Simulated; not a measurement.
# LaSe: how the settings move a single-point run

How sensitive is a single-point run of LaSe to its settings? A reference run comes first, then one run with altered input.

Program: an electronic-structure code. Level of theory: reference: DFT, PBEsol, PAW with the program's default frozen-core files, fully relativistic files with spin-orbit coupling; levels and slopes on a fine mesh. These are calculated values, not measurements.

1 further run of the same task is left out (it didn't finish).

### 1 The system as given

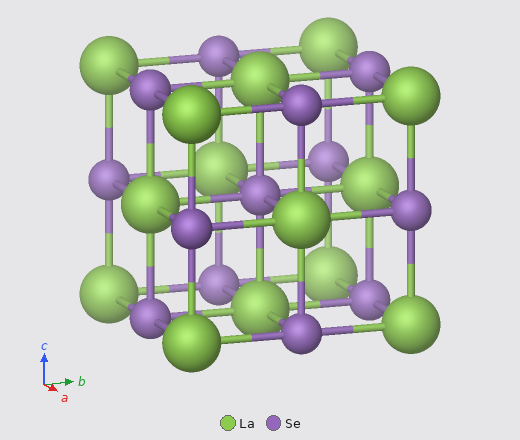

Start, viewed slightly off an axis; lanthanum green, selenium purple. Atoms on the faces are drawn again on the opposite ones. The cell drawn here is the conventional one.

Coordinates:

```
CELL_PARAMETERS angstrom
0.00000 3.01043 3.01043
3.01043 0.00000 3.01043
3.01043 3.01043 0.00000
ATOMIC_POSITIONS crystal
La 0.00000 0.00000 0.00000
Se 0.50000 0.50000 0.50000
```

### 2 The reference run

input.yaml

```yaml
crystal:
  lattice:
    - [0.0, 3.01042550088, 3.01042550088]
    - [3.01042550088, 0.0, 3.01042550088]
    - [3.01042550088, 3.01042550088, 0.0]
  atoms:
    - { symbol: La, position: [0.0, 0.0, 0.0] }
    - { symbol: Se, position: [0.5, 0.5, 0.5] }
kpoints:
  mp_grid: { grid: [10, 10, 10] }
scf:
  occupations: { method: fermi_dirac, width: 0.08 }
hamiltonian:
  xc: pbesol
  pseudopotentials: { kind: paw_fr }
magnetization:
  noncollinear: true
  spin_orbit: true
output:
  forces: true
  stress: true
  eigenvalues: true
  eigenstates:
    nscf_kmesh: { grid: [12, 12, 12] }
    de_dk: true
    e_range: [-14, 14]
checkpoint:
  write: ck
  write_wavefunctions: false
```

Run with:

```bash
$ dft run input.yaml --threads 2 --pin off --max-ram 6144MiB --backend cpu --events-out ev --progress --plain --runs-dir out
```

The main lines of its log:

```text
[...]
Basis set: ecut = 420 eV, 1067 PW (Γ), exchange–correlation on 60×60×60 points (8 copies of the dense FFT grid, shifted against one another)
[...]
Magnetic group: BNS 225.117 (UNI 1619), of the structure as read, at distance tolerance 3.8e-5 Å
k-points: 47 of 1000
[...]
SCF iter   1: F=—  HF=-11596.188585 eV  |F-HF|=—  |Δ(HF+E_count)|=         —  Δρ=6.35e-2  dr2=4.53e0  dr2_m=0.00e0 (ungated)  ethr=3.10e-3  |M|=0.00e0 ∫|m|=0.00e0 μB  |m|>n=0.0e0 m-floor=0.0e0 τ_xc=0.0e0  β_m=0.30  ⟨swp⟩=3.9  Hψ=3657  notcnv=0
preconditioner: auto → Kerker (q_TF=auto, 2.426 Å⁻¹)  [metal: Δε(μ)=0.030 eV  Ē_g=10.480 eV  σ=0.080 eV  W_gap=0.09  n_scr=14 (ndim 8)  ℏωp=19.5 eV  f_vac=0.000  D(μ)=2.28/eV (n_scr^D=14)]
[...]
SCF iter   2: F=—  HF=-11595.415310 eV  |F-HF|=—  |Δ(HF+E_count)|=   7.73e-1  Δρ=3.64e-2  dr2=1.38e0  dr2_m=0.00e0 (ungated)  ethr=3.10e-3  |M|=0.00e0 ∫|m|=0.00e0 μB  |m|>n=0.0e0 m-floor=0.0e0 τ_xc=0.0e0  β_m=0.44  ⟨swp⟩=3.2  Hψ=1581  notcnv=0  defer=2
[...]
SCF iter  10: F=—  HF=-11594.918290 eV  |F-HF|=—  |Δ(HF+E_count)|=  7.28e-10  Δρ=5.99e-7  dr2=1.99e-10  dr2_m=0.00e0 (ungated)  ethr=3.35e-11  |M|=0.00e0 ∫|m|=0.00e0 μB  |m|>n=0.0e0 m-floor=0.0e0 τ_xc=0.0e0  β_m=0.98  ⟨swp⟩=2.1  Hψ=1313  notcnv=0
SCF iter  11: F=-11594.918290 eV  HF=-11594.918290 eV  |F-HF|=3.64e-12  |Δ(HF+E_count)|=  4.29e-10  Δρ=1.24e-7  dr2=5.93e-12  dr2_m=0.00e0 (ungated)  ethr=1.00e-12  |M|=0.00e0 ∫|m|=0.00e0 μB  |m|>n=0.0e0 m-floor=0.0e0 τ_xc=0.0e0  ⟨swp⟩=7.6  Hψ=5442  notcnv=0
[...]
SCF converged after 11 iterations
Magnetization: |M| = 0.0000 μB,  M = (+0.0000, +0.0000, +0.0000) μB
[...]
Free energy (F): -11594.918290 eV
[...]
E sigma→0 (E₀):  -11594.904908 eV
[...]
Fermi energy:    12.298221 eV
[...]
  P = ⅓ Tr σ = -0.0109 GPa (-0.109 kbar)
[...]
```

It took 11 s on 2 threads of Intel Xeon 6975P-C (Granite Rapids), shared host; peak memory 0.68 GiB.

### 3 Changing settings: preconditioner none, eigensolver.kind davidson, xc_grid 4

input.yaml: that of step 2 with these lines changed.

```diff
@@ -12,2 +12,4 @@
   occupations: { method: fermi_dirac, width: 0.08 }
+  mixing: { preconditioner: none }
+  eigensolver: { kind: davidson }
 hamiltonian:
@@ -29 +31,3 @@
   write_wavefunctions: false
+basis:
+  xc_grid: 4
```

Run with:

```bash
$ dft run input.yaml --threads 2 --pin off --max-ram 6144MiB --backend cpu --events-out ev --progress --plain --runs-dir out
```

Standard output (excerpt; [...] marks lines left out):

```text
[...]
Pseudopotentials: kind: paw_fr
Pseudopotential: La, paw_fr, valence charge 11, recommended cutoff 420 eV (normal), La.paw#standard-fr
Pseudopotential: Se, paw_fr, valence charge 16, recommended cutoff 420 eV (normal), Se.paw#standard-fr
Functional definition: PBEsol
[...]
non-collinear run that drives no moment, with spin-orbit: no starting moment large enough to seed its density (crystal.atoms[].spin), no starting occupations that ask for one, no magnetisation constraint and no magnetic field, so the semilocal B_xc is pinned to zero
Crystal: 2 atoms, lattice volume = 54.565 Å³
Basis set: ecut = 420 eV, 1067 PW (Γ), exchange–correlation on 120×120×120 points (64 copies of the dense FFT grid, shifted against one another)
Bands: 36, of which v1, the nominal top of the filled ones, is band 27 counted from 1 (26 counted from 0)
Symmetry: 48 space group operations + 48 with time reversal
Magnetic group: BNS 225.117 (UNI 1619), of the structure as read, at distance tolerance 3.8e-5 Å
k-points: 47 of 1000
Projection manifold: j_resolved (fully-relativistic pseudo-atomic orbitals)
[...]
SCF iter   1: F=—  HF=-11596.110540 eV  |F-HF|=—  |Δ(HF+E_count)|=         —  Δρ=6.29e-2  dr2=4.49e0  dr2_m=0.00e0 (ungated)  ethr=1.00e-1  |M|=0.00e0 ∫|m|=0.00e0 μB  |m|>n=0.0e0 m-floor=0.0e0 τ_xc=0.0e0  β_m=0.30  ⟨swp⟩=2.7  Hψ=6374  notcnv=0
[...]
SCF iter  12: F=-11594.918291 eV  HF=-11594.918291 eV  |F-HF|=3.64e-12  |Δ(HF+E_count)|=  7.28e-12  Δρ=2.54e-8  dr2=4.32e-13  dr2_m=0.00e0 (ungated)  ethr=1.00e-12  |M|=0.00e0 ∫|m|=0.00e0 μB  |m|>n=0.0e0 m-floor=0.0e0 τ_xc=0.0e0  ⟨swp⟩=2.0  Hψ=3023  notcnv=0
[...]
NSCF: frozen V_eff on 72 k-points
SCF converged after 12 iterations
Magnetization: |M| = 0.0000 μB,  M = (+0.0000, +0.0000, +0.0000) μB
Absolute magnetization: 0.0000 μB (∫|m|)
  site 0: m = (+0.0000, +0.0000, +0.0000) μB, |m| = 0.0000 μB  (R = 1.24 Å)
  site 1: m = (+0.0000, +0.0000, +0.0000) μB, |m| = 0.0000 μB  (R = 1.24 Å)
Free energy (F): -11594.918291 eV
[...]
E sigma→0 (E₀):  -11594.904909 eV
Entropy (-TS):   -0.026763 eV (-13.382 meV/atom)
Fermi energy:    12.298221 eV
[...]
--- Forces (eV/Å), atoms counted from 1 ---
  atom   1  La     0.00000000    -0.00000000     0.00000000
  atom   2  Se     0.00000000    -0.00000000     0.00000000
[...]
--- Stress (GPa, compression-positive) ---
       -0.010932      -0.000000       0.000000
        0.000000      -0.010932       0.000000
        0.000000       0.000000      -0.010932
  P = ⅓ Tr σ = -0.0109 GPa (-0.109 kbar)
--- Band table (eV; the first three rows and the last of 47) ---
[...]
--- Fermi surface from the table of eigenstates, both spin states counted (twice the sheets' area in a run without spin) ---
  How far the three rows differ hints at the mesh's error and does not bound it.
  reading                E - E_F (eV)   area (Å⁻²)  resistivity times mean free path along x, y, z (Ω·m²), under one mean free path over the surface
  by tetrahedra               -0.0081       26.656  1.1469e-15  1.1469e-15  1.1469e-15
  by the states' slopes        0.0023       22.069  1.3853e-15  1.3853e-15  1.3853e-15
  on every second point       -0.0335       27.350  1.1178e-15  1.1178e-15  1.1178e-15
```

Run time: 17 s. Hardware: 2 threads of Intel Xeon 6975P-C (Granite Rapids), shared host; peak memory 0.68 GiB.

Changing the mixing, solver and numerical grids hardly moves the energy: 0.0 meV/atom.

### 4 Comparison

```tsv
run	ending	energy change	pressure (GPa)	gap (eV)	force (eV/Å)	cycles	time
reference	converged	0	0.0	0.00	0.00	-	11 s
1: preconditioner none, eigensolver.kind davidson, xc_grid 4	converged	0.0 meV/atom	0.0	0.00	0.00	12	17 s
```

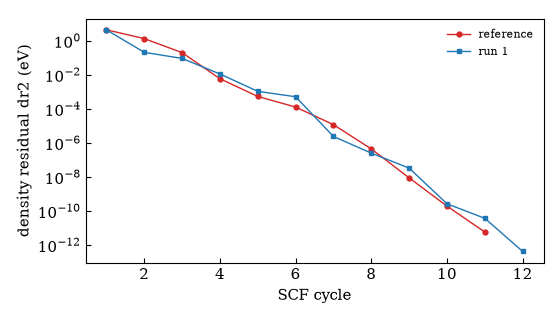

Residual by cycle in the longest SCF loop of each run; runs are numbered as in the table.

Changing the mixing, solver and numerical grids hardly moves the energy: 0.0 meV/atom.
